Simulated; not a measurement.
```cif
data_structure
_symmetry_space_group_name_H-M 'P 1'
_symmetry_Int_Tables_number 1
_cell_length_a 2.9754
_cell_length_b 2.9755
_cell_length_c 26.8839
_cell_angle_alpha 90.000
_cell_angle_beta 90.000
_cell_angle_gamma 120.000
_cell_volume 206.12
loop_
_atom_site_label
_atom_site_type_symbol
_atom_site_fract_x
_atom_site_fract_y
_atom_site_fract_z
_atom_site_occupancy
Al1 Al 0.66667 0.33333 0.70790 1
Al2 Al 0.00000 0.00000 0.37457 1
Al3 Al 0.33333 0.66667 0.04124 1
Al4 Al 0.66667 0.33333 0.95876 1
Al5 Al 0.00000 0.00000 0.62543 1
Al6 Al 0.33333 0.66667 0.29210 1
Ag1 Ag 0.00000 0.00000 0.87820 1
Ag2 Ag 0.66667 0.33333 0.21153 1
Ag3 Ag 0.33333 0.66667 0.54487 1
Ag4 Ag 0.66667 0.33333 0.45513 1
Ag5 Ag 0.33333 0.66667 0.78847 1
Ag6 Ag 0.00000 0.00000 0.12180 1
```

Space group R-3m; the calculation finds a residual pressure of about −3 GPa at this fixed cell.

The calculation used DFT r2SCAN, scalar-relativistic, plane waves, PAW.

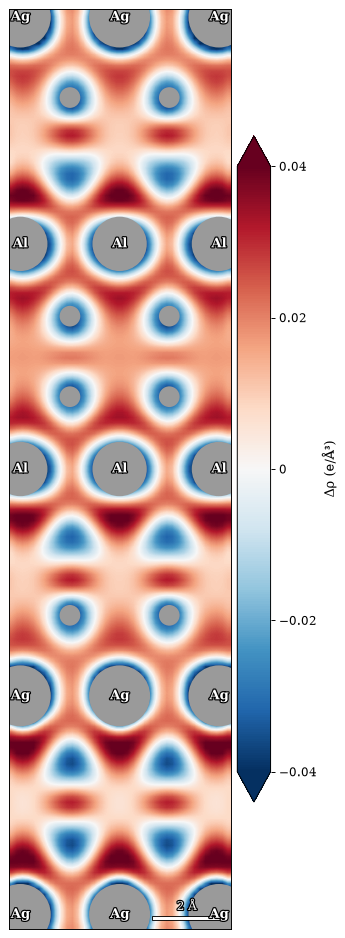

AlAg. Deformation density (self-consistent density less superposed neutral spherical atoms): a map on the (010) plane of the conventional cell, with grey discs over the atomic cores. Cores are masked to 0.8 Å (Al) and 0.9 Å (Ag).

In a PAW calculation such maps are meaningful between the atoms, not at the nuclei.

Describe the bonding charge.

Ag–Al (2.76 Å): Δρ is +0.03 e/Å³ at the midpoint (this contact isn't in the plane drawn).
- Al–Al (2.80 Å): Δρ is +0.03 e/Å³ at the midpoint (this contact isn't in the plane drawn).
- Ag–Ag (2.96 Å): Δρ is +0.02 e/Å³ at the midpoint.
- Over the whole cell, outside the masked cores, the largest gain, 0.04 e/Å³, lies 1.7 Å from a silver nucleus and 1.8 Å from an aluminium one, and the largest loss lies at the edge of the masked core of Al.
- The rearranged charge, half the integral of |Δρ|, is about 0.19 e an atom.

Time and hardware: the run behind this (4 atoms in its input) took 6.1 min of wall time on one thread of Arm Neoverse N1, with a peak memory of 1.5 GiB. The command was `dft run input.yaml --threads 1 --pin off --max-ram 2560MiB --backend cpu --events-out ev --progress --plain --runs-dir out`. The host was shared, so the time is rough. The program was a development build.
